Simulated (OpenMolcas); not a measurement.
# Energy and gradient calculation of CHBr2F

CHBr2F, computed with M06-2X/6-31G*, RKS (OpenMolcas 26.06).

The geometry comes from this level: PBE0-D4/def2-TZVP.

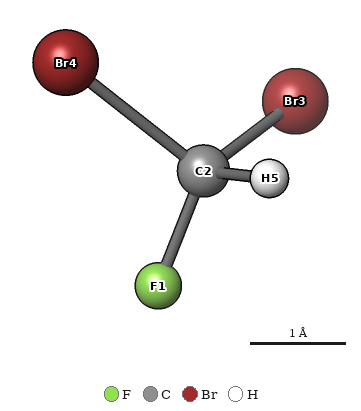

The structure (ball-and-stick view, seen at a tilt; atoms are numbered from 1 in the order of the input).

**Input file**
```
&GATEWAY
 BASLIB=$CurrDir
 COORD=geom.xyz
 BASIS=6-31Gs
 GROUP=NoSym

&SEWARD
 GRIDINPUT
 Grid=UltraFine
 End of Grid

&SCF
 KSDFT=M062X
 THRESHOLDS=1e-10 1e-07 1e-07 1e-05
 PRORBITALS=1 1

&ALASKA
```

**File geom.xyz**
```
5

F     -0.600920    -0.184840     1.263390
C     -0.045380     0.120690     0.085480
Br     1.772910    -0.516240     0.041810
Br    -1.107080    -0.618300    -1.342960
H     -0.019530     1.198700    -0.047720
```

Launched with:
```bash
export MOLCAS_MEM=1860
pymolcas run.inp > run.log
```

**What the program printed**
```
--- Start Module: gateway ---

                                              &GATEWAY

                       available to each process: 1.9 GB of memory, 1 thread

 Basis Set     1 Label: F.6-31GS
 Basis set is read from library:.
 basistype.tbl is not found

 Basis Set     2 Label: C.6-31GS
 Basis set is read from library:.
 basistype.tbl is not found

 Basis Set     3 Label: BR.6-31GS
 Basis set is read from library:.
 basistype.tbl is not found

 Basis Set     4 Label: H.6-31GS
 Basis set is read from library:.
 basistype.tbl is not found

++    Symmetry information:
      ---------------------

                    Character Table for C1

                             E
                    a        1  x, y, xy, Rz, z, xz, Ry, yz, Rx, I
--

++    Basis set information:
      ----------------------

      Basis set label: F.6-31GS.........

      Electronic valence basis set:
      ------------------
      Associated Effective Charge   9.000000 au
      Associated Actual Charge      9.000000 au
      Nuclear Model: Point charge

      Shell  nPrim  nBasis  Cartesian Spherical Contaminant
         s      10       3        X
         p       4       2        X
         d       1       1                 X

      Basis set label: C.6-31GS.........

      Electronic valence basis set:
      ------------------
      Associated Effective Charge   6.000000 au
      Associated Actual Charge      6.000000 au
      Nuclear Model: Point charge

      Shell  nPrim  nBasis  Cartesian Spherical Contaminant
         s      10       3        X
         p       4       2        X
         d       1       1                 X

      Basis set label: BR.6-31GS.........

      Electronic valence basis set:
      ------------------
      Associated Effective Charge  35.000000 au
      Associated Actual Charge     35.000000 au
      Nuclear Model: Point charge

      Shell  nPrim  nBasis  Cartesian Spherical Contaminant
         s      22       5        X
         p      16       4        X
         d       5       3                 X

      Basis set label: H.6-31GS.........

      Electronic valence basis set:
      ------------------
      Associated Effective Charge   1.000000 au
      Associated Actual Charge      1.000000 au
      Nuclear Model: Point charge

      Shell  nPrim  nBasis  Cartesian Spherical Contaminant
         s       4       2        X
--

++    Molecular structure info:
      -------------------------

                    ************************************************
                    **** Cartesian Coordinates / bohr, angstrom ****
                    ************************************************

     Center  Label                x              y              z                     x              y              z
        1      F1              -1.135574      -0.349297       2.387461             -0.600920      -0.184840       1.263390
        2      C2              -0.085756       0.228071       0.161534             -0.045380       0.120690       0.085480
        3      BR3              3.350314      -0.975552       0.079009              1.772910      -0.516240       0.041810
        4      BR4             -2.092078      -1.168418      -2.537827             -1.107080      -0.618300      -1.342960
        5      H5              -0.036906       2.265215      -0.090178             -0.019530       1.198700      -0.047720

                    ***************************************
                    *    InterNuclear Distances / bohr    *
                    ***************************************

               1 F1            2 C2            3 BR3           4 BR4           5 H5
    1 F1       0.000000
    2 C2       2.527889        0.000000
    3 BR3      5.083733        3.641716        0.000000
    4 BR4      5.083731        3.641711        6.041909        0.000000
    5 H5       3.765825        2.053217        4.690891        4.690900        0.000000

                    *******************************************
                    *    InterNuclear Distances / angstrom    *
                    *******************************************

               1 F1            2 C2            3 BR3           4 BR4           5 H5
    1 F1       0.000000
    2 C2       1.337701        0.000000
    3 BR3      2.690196        1.927113        0.000000
    4 BR4      2.690194        1.927110        3.197240        0.000000
    5 H5       1.992789        1.086516        2.482313        2.482318        0.000000

                    **************************************
                    *    Valence Bond Angles / degree    *
                    **************************************
                          Atom centers                 Phi
                      1 F1       2 C2       5 H5       110.15
--

            Nuclear Potential Energy            483.60190880 au

--- Stop Module: gateway /rc=_RC_ALL_IS_WELL_ ---

--- Start Module: seward ---

                                              &SEWARD

                       available to each process: 1.9 GB of memory, 1 thread

               SEWARD will generate:
                  Multipole Moment integrals up to order  2
                  Kinetic Energy integrals
                  Nuclear Attraction integrals (point charge)
                  One-Electron Hamiltonian integrals
                  Velocity integrals
                  Orbital angular momentum around (  0.4038  -0.8998  -0.7735 )
                  Velocity quadrupole around (  0.4038  -0.8998  -0.7735 )
                  Two-Electron Repulsion integrals

                   Integrals are discarded if absolute value <: 1.00E-14
                   Integral cutoff threshold is set to       <: 1.00E-16

            Nuclear Potential Energy            483.60190880 au

      Basis set specifications :
      Symmetry species         a
      Basis functions           94

--- Stop Module: seward /rc=_RC_ALL_IS_WELL_ ---
--- Module seward spent 2 seconds ---

--- Start Module: scf ---

                                                &SCF

                       available to each process: 1.9 GB of memory, 1 thread

 ###############################################################################
 ###     Minimized-density-differences option turned off!                    ###
 ###############################################################################
++    Input section:
      --------------

      Header of the integral files:

      Cartesian coordinates in angstrom:
      -----------------------------------------------------
      No.  Label        X            Y            Z
      -----------------------------------------------------
       1   F1        -0.60092000  -0.18484000   1.26339000
       2   C2        -0.04538000   0.12069000   0.08548000
       3   BR3        1.77291000  -0.51624000   0.04181000
       4   BR4       -1.10708000  -0.61830000  -1.34296000
       5   H5        -0.01953000   1.19870000  -0.04772000
      -----------------------------------------------------
      Nuclear repulsion energy =  483.60190880
--

++    Orbital specifications:
      -----------------------

      Symmetry species               1
                                     a
      Frozen orbitals                0
      Occupied orbitals             43
      Secondary orbitals            51
      Deleted orbitals               0
      Total number of orbitals      94
      Number of basis functions     94
--

      Molecular charge                           0.000

      Numerical integration parameters
      --------------------------------
      Radial quadrature type:                         MHL
      Size of radial grid:                            99
      Lebedev angular grid:                           41
      Angular grid pruned with the crowding factor:  1.00E+10
                                 and fading factor:  1.00E+01
      Screening threshold for integral computation:   1.00E-11
      Radial quadrature accuracy:                     1.00E-25
      Maximum batch size:                             128
      AO values are stored on disk
      The same grid will be used for all iterations.

      DFT functional specifications
      -----------------------------
      Using Libxc version: 6.2.2
      Please cite the following reference:
      S. Lehtola, C. Steigemann, M. J.T. Oliveira, and M. A.L. Marques.,  SoftwareX 7, 1–5 (2018) doi:10.1016/j.softx.2017.11.002

      * Minnesota M06-2X hybrid exchange functional
        - Y. Zhao and D. G. Truhlar.,  Theor. Chem. Acc. 120, 215 (2008) doi:10.1007/s00214-007-0310-x
      * Minnesota M06-2X correlation functional
        - Y. Zhao and D. G. Truhlar.,  Theor. Chem. Acc. 120, 215 (2008) doi:10.1007/s00214-007-0310-x

++    Optimization specifications:
      ----------------------------

      SCF Algorithm: Conventional
      D(i)-D(i-1) density differences are used
      Number of density matrices in core                 5
      Maximum number of NDDO SCF iterations            400
      Maximum number of HF SCF iterations              400
      Threshold for SCF energy change             1.00E-10
      Threshold for density matrix                1.00E-07
      Threshold for Fock matrix                   1.00E-07
      Threshold for linear dependence             1.00E-09
      Threshold at which DIIS is turned on        1.50E-01
      Maximum depth in the DIIS procedure                5
      Maximum depth in the BFGS Hessian update          30
      Threshold at which QNR/C2DIIS is turned on  7.50E-02
      Threshold for Norm(delta) (QNR/C2DIIS)      1.00E-05
      All orbitals punched on: SCFORB
--

      Input vectors read from INPORB
      Orbital file label: *Guess orbitals

++ Convergence information
                                   M062X      iterations: Energy and convergence statistics

Iter     Tot. M062X      One-elec.       Two-elec.     Energy      Max Dij or  Max Fij      DNorm      TNorm      AccCon     Time
         Energy          Energy          Energy        Change      Delta Norm                                                in Sec.

 The total and one-electron energies are shifted by a value of      5000. a.u.

   1  -285.860833130 -3408.209087532  2638.746345596   0.00E+00    3.48E-01*   3.93E-01*    1.52E+01   5.48E+02   None         1.
   2  -285.899790342 -3418.650347023  2649.148647876  -3.90E-02*   1.63E-01*   1.15E-01*    2.26E+00   5.49E+02   EDIIS        1.
   3  -286.191916534 -3414.664759669  2644.870934330  -2.92E-01*   1.46E-01*   3.79E-02*    8.48E-01   5.49E+02   EDIIS        1.
   4  -286.178407195 -3414.223950280  2644.443634280   1.35E-02*   8.76E-03*   2.78E-02*    7.11E-01   5.49E+02   c2DIIS       1.
   5  -286.220070991 -3414.317081137  2644.495101341  -4.17E-02*   5.14E-03*   1.54E-03*    9.55E-02   5.49E+02   QNRc2DIIS    1.
   6  -286.220085087 -3414.372777791  2644.550783899  -1.41E-05*   2.78E-03*   1.50E-03*    2.58E-02   5.49E+02   QNRc2DIIS    1.
   7  -286.220107149 -3414.370390189  2644.548374235  -2.21E-05*   4.79E-04*   1.23E-04*    1.20E-02   5.49E+02   QNRc2DIIS    1.
   8  -286.220107292 -3414.350036595  2644.528020498  -1.43E-07*   2.17E-04*   1.36E-04*    2.59E-03   5.49E+02   QNRc2DIIS    1.
   9  -286.220107442 -3414.354396939  2644.532380692  -1.50E-07*   7.12E-05*   2.49E-05*    9.25E-04   5.49E+02   QNRc2DIIS    1.
  10  -286.220107453 -3414.358130857  2644.536114599  -1.13E-08*   2.18E-05*   5.98E-06*    4.05E-04   5.49E+02   QNRc2DIIS    1.
  11  -286.220107454 -3414.356773679  2644.534757420  -5.72E-10*   3.92E-06    4.29E-06*    1.32E-04   5.49E+02   QNRc2DIIS    1.
  12  -286.220107454 -3414.357127655  2644.535111396  -4.37E-11    1.12E-06    5.23E-07*    1.92E-05   5.49E+02   QNRc2DIIS    1.
  13  -286.220107454 -3414.357104916  2644.535088657  -5.46E-12    2.81E-07    4.38E-08     5.47E-06   5.49E+02   QNRc2DIIS    1.

       Convergence after  13 Iterations
--

 *****************************************************************************************************************************
 *                                             SCF/KS-DFT Program, Final results                                             *
 *                                                       Final Results                                                       *
 *****************************************************************************************************************************

::    Total KS-DFT energy                           -5286.2201074536
      One-electron energy                           -8414.3571049159
      Two-electron energy                            2644.5350886574
      Nuclear repulsion energy                        483.6019088050
      Kinetic energy (interpolated)                  5281.9956756542
      Virial theorem                                    1.0007997795
      Total spin, S(S+1)                                0.0000000000
      Total spin, S                                     0.0000000000
      Max non-diagonal density matrix element           0.0000002727
      Max non-diagonal Fock matrix element              0.0000000261

      All orbitals with orbital energies smaller than  E(LUMO)+0.5 are printed

++    Molecular orbitals:
      -------------------

      Title: RKS-DFT orbitals

      Molecular orbitals for symmetry species 1: a

          Orbital            1         2         3         4         5         6         7         8         9        10
          Energy         -485.3084 -485.3084  -63.3545  -63.3545  -57.1795  -57.1795  -57.1767  -57.1767  -57.1767  -57.1767
          Occ. No.          2.0000    2.0000    2.0000    2.0000    2.0000    2.0000    2.0000    2.0000    2.0000    2.0000

          Orbital           11        12        13        14        15        16        17        18        19        20
          Energy          -25.2938  -10.7469   -9.0405   -9.0405   -6.8650   -6.8650   -6.8533   -6.8532   -6.8531   -6.8531
          Occ. No.          2.0000    2.0000    2.0000    2.0000    2.0000    2.0000    2.0000    2.0000    2.0000    2.0000

          Orbital           21        22        23        24        25        26        27        28        29        30
          Energy           -2.8761   -2.8761   -2.8722   -2.8721   -2.8720   -2.8720   -2.8622   -2.8622   -2.8622   -2.8622
          Occ. No.          2.0000    2.0000    2.0000    2.0000    2.0000    2.0000    2.0000    2.0000    2.0000    2.0000

          Orbital           31        32        33        34        35        36        37        38        39        40
          Energy           -1.4051   -0.9568   -0.8848   -0.7649   -0.6489   -0.6020   -0.5955   -0.4755   -0.4495   -0.3894
          Occ. No.          2.0000    2.0000    2.0000    2.0000    2.0000    2.0000    2.0000    2.0000    2.0000    2.0000

          Orbital           41        42        43        44        45        46        47        48        49        50
          Energy           -0.3694   -0.3680   -0.3522   -0.0142    0.0425    0.1330    0.1583    0.2546    0.3057    0.3426
          Occ. No.          2.0000    2.0000    2.0000    0.0000    0.0000    0.0000    0.0000    0.0000    0.0000    0.0000

          Orbital           51        52        53        54        55        56
          Energy            0.3541    0.3663    0.3727    0.3890    0.4043    0.4838
          Occ. No.          0.0000    0.0000    0.0000    0.0000    0.0000    0.0000

--

++    Molecular charges:
      ------------------

      Mulliken charges per centre and basis function type
      ---------------------------------------------------

                F1      C2      BR3     BR4     H5
      1s       3.9609  3.2571  7.9574  7.9574  0.7567
      2px      1.8342  0.8137  5.1913  5.6803  0.0000
      2pz      1.5536  0.7013  5.9540  5.4973  0.0000
      2py      1.9067  1.0854  5.8751  5.8429  0.0000
      3d2+     0.0013  0.0168  2.0140  2.0040  0.0000
      3d1+     0.0056  0.0204  2.0053  2.0138  0.0000
      3d0      0.0065  0.0236  2.0065  2.0065  0.0000
      3d1-     0.0040  0.0143  2.0006  2.0077  0.0000
      3d2-     0.0011  0.0079  2.0101  2.0046  0.0000
      Total    9.2740  5.9405 35.0144 35.0144  0.7567

      N-E     -0.2740  0.0595 -0.0144 -0.0144  0.2433

      Total electronic charge=   86.000000

      Total            charge=   -0.000000
--

++    Molecular properties:
      ---------------------

      Charge (e):
                      =   -0.0000
      Dipole Moment (debye):
      Origin of the operator (angstrom)=    0.2137   -0.4761   -0.4093
                   X=  6.8006E-02               Y=  1.2627E+00               Z= -2.3454E-01           Total=  1.2861E+00
      Quadrupole Moment (debye*angstrom):
      Origin of the operator (angstrom)=    0.2137   -0.4761   -0.4093
                  XX= -4.7472E+01              XY= -4.7549E-01              XZ=  6.5914E-01              YY= -4.5205E+01
                  YZ=  8.4399E-01              ZZ= -4.8605E+01
      In traceless form (debye*angstrom)
                  XX= -5.6694E-01              XY= -7.1324E-01              XZ=  9.8870E-01              YY=  2.8333E+00
                  YZ=  1.2660E+00              ZZ= -2.2664E+00
--

--- Stop Module: scf /rc=_RC_ALL_IS_WELL_ ---
--- Module scf spent 12 seconds ---

--- Start Module: alaska ---

                                              &ALASKA

                       available to each process: 1.9 GB of memory, 1 thread

                     Threshold for contributions to the gradient: 1.000E-07

                    ********************************************
                    * Symmetry Adapted Cartesian Displacements *
                    ********************************************

           Irreducible representation : a
           Basis function(s) of irrep: x, y, xy, Rz, z, xz, Ry, yz, Rx, I

 Basis Label        Type   Center Phase
   1   F1           x         1     1
   2   F1           y         1     1
   3   F1           z         1     1
   4   C2           x         2     1
   5   C2           y         2     1
   6   C2           z         2     1
   7   BR3          x         3     1
   8   BR3          y         3     1
   9   BR3          z         3     1
  10   BR4          x         4     1
  11   BR4          y         4     1
  12   BR4          z         4     1
  13   H5           x         5     1
  14   H5           y         5     1
  15   H5           z         5     1

                     No automatic utilization of translational and rotational invariance of the energy is employed.

 DFT contribution computed for a moving grid.

 Conventional ERI gradients!

 **************************************************
 *              Molecular gradients               *
 **************************************************

  Irreducible representation: a
 ------------------------------------------------------------------------------------------
                              X                       Y                       Z
 ------------------------------------------------------------------------------------------
  F1               -2.79338663110806E-04    1.18433144180907E-03    4.93924873783413E-04
  C2                4.87459215459118E-04   -3.88287746715044E-03   -7.30067046242233E-04
  BR3              -2.24231834993560E-03    1.22505433163500E-03   -8.34838085594924E-04
  BR4               1.97775554486412E-03    1.37446934818009E-03    1.19447180444610E-03
  H5                5.64422526435071E-05    9.90223455143990E-05   -1.23491546391463E-04
 ------------------------------------------------------------------------------------------

--- Stop Module: alaska /rc=_RC_ALL_IS_WELL_ ---
--- Module alaska spent 8 seconds ---

.##################.
.# Happy landing! #.
.##################.

    Timing: Wall=24.50 User=21.95 System=2.49
```

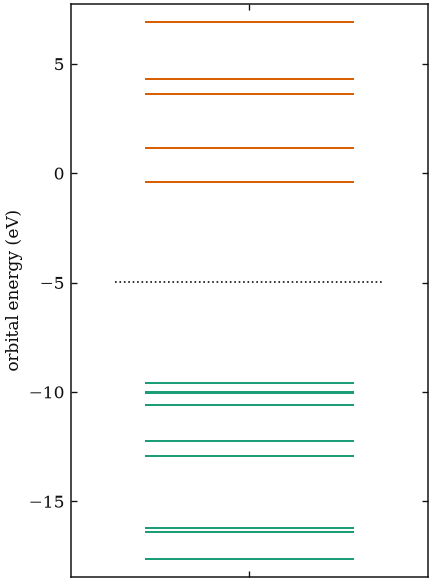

Orbital energies near the frontier; the dotted line parts filled from empty levels, and levels within 0.02 eV of each other stand side by side. Highest filled −9.58 eV, lowest empty −0.39 eV, 9.19 eV apart.

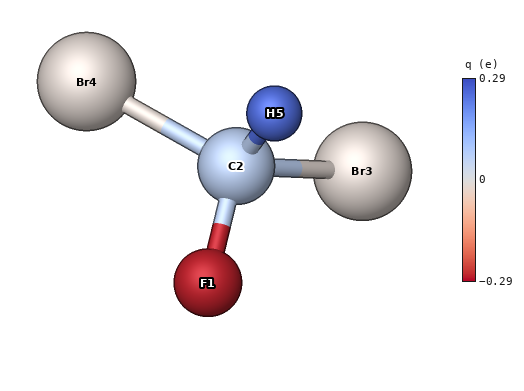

Mulliken charges, as the colour of each atom (ball-and-stick view, seen at a tilt; atoms are numbered from 1 in the order of the input; Mulliken charges depend strongly on the basis). By element: F −0.27, C +0.06, Br −0.01 and H +0.24 e.

**Key numbers**

| quantity | value |
| --- | --- |
| outcome | converged |
| total energy | −5286.220107 hartree |
| basis functions | 94 |
| largest force | 0.205 eV/Å |
| HOMO | −9.58 eV |
| LUMO | −0.39 eV |
| dipole moment | 1.29 debye |
| hardware | 1 thread of Intel Xeon (Granite Rapids), 12 GiB of memory available, shared host |
| wall time | 25 s |
| peak memory | 0.59 GiB |
